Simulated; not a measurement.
# Na interstitial in NaCl: how the atoms around it move

A Na interstitial in NaCl, a crystal with space group Fm3̄m: charge state +1, in a supercell of 55 atoms. The atoms were relaxed with PBEsol.

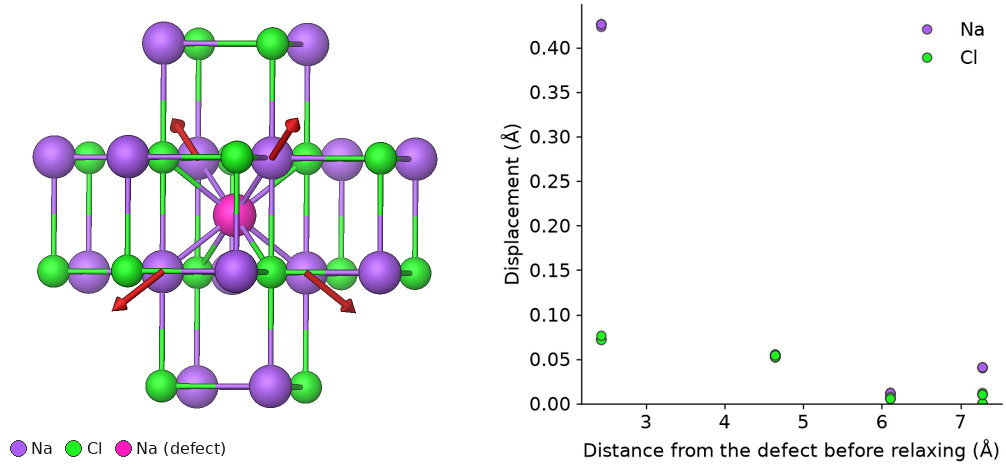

Left: the surroundings of the defect before relaxing, with arrows 4 times as long as the displacements. Right: how far each other atom moves.

The nearest neighbours of the Na atom are four Na and four Cl. Their distance from it grows from 2.43 to 2.68 Å on average. They don't all do so alike: afterwards they lie between 2.50 and 2.85 Å away. The largest displacement of another atom is 0.43 Å; beyond 5.9 Å, half the shortest distance between a defect and its periodic image, no atom moves by more than 0.05 Å.

Cost of the run (relaxation of atoms, PBEsol, Na28Cl27, 55 atoms, charge +1, k-mesh 1×1×1, cutoff 420 eV): 51 s of wall time on 4 threads of Arm Neoverse V2, shared host.
